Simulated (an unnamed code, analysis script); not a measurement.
# Energy of LaCrAsO against its magnetic moment

LaCrAsO in the tetragonal space group P4/nmm; a = 4.041 Å and c = 8.986 Å. The total spin moment was held at a series of values (the cell holds 8 atoms), computed with PBE in the unnamed code (a plane-wave cutoff of 420 eV and 10 × 10 × 5 k-points). The second plot shows the slope dE/dM, which is the magnetic field needed to hold each moment (1 meV/μB is 17.3 T). Energies count from the state without a moment.

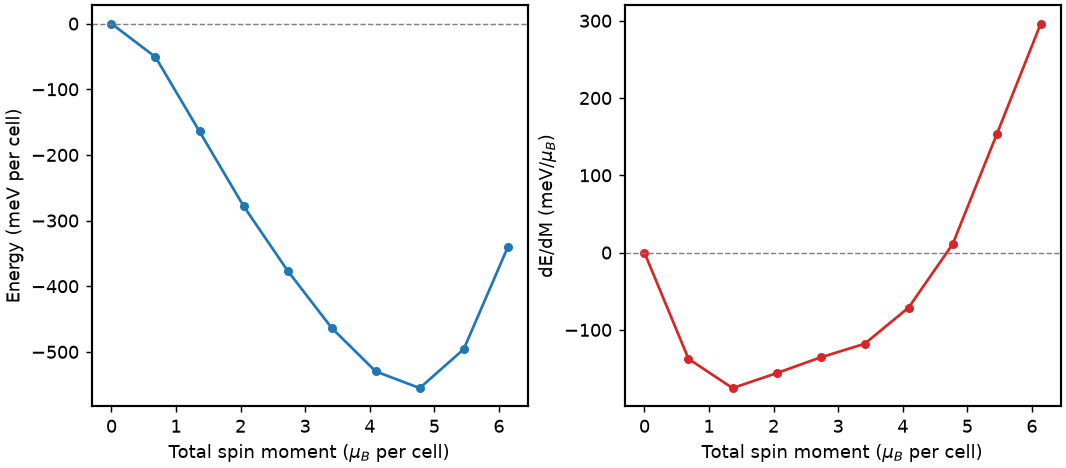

The energy falls as soon as a moment forms, so the state without spin is unstable. A run with a free moment settles at 4.72 μB per cell, where the slope vanishes. The lowest point of the curve is 555 meV below the state without spin. Holding 6.14 μB would take about 5100 T, far more than any laboratory magnet gives. Only uniform moments are compared here; antiferromagnetic orders would need separate runs.

Wall times in the study that this comes from, which may hold more runs than are used here (unnamed code, LaCrAsO, 8 atoms, k-mesh 10×10×5, cutoff 420 eV), on shared hosts:

| run | level | hardware | runs | wall time |
| --- | --- | --- | --- | --- |
| SCF, from a saved state | PBE, spin-polarised | 2 threads of Arm Neoverse V1 | 1 | 39 s |
| SCF | PBE | 1 thread of Arm Neoverse V1 | 2 | 38 to 48 s each |
| SCF | PBE, spin-polarised | 1 thread of Arm Neoverse V1 | 13 | 2.3 to 4.2 min each |

Each time is that of one step. Some steps read the files of earlier runs, which need not all be listed here.
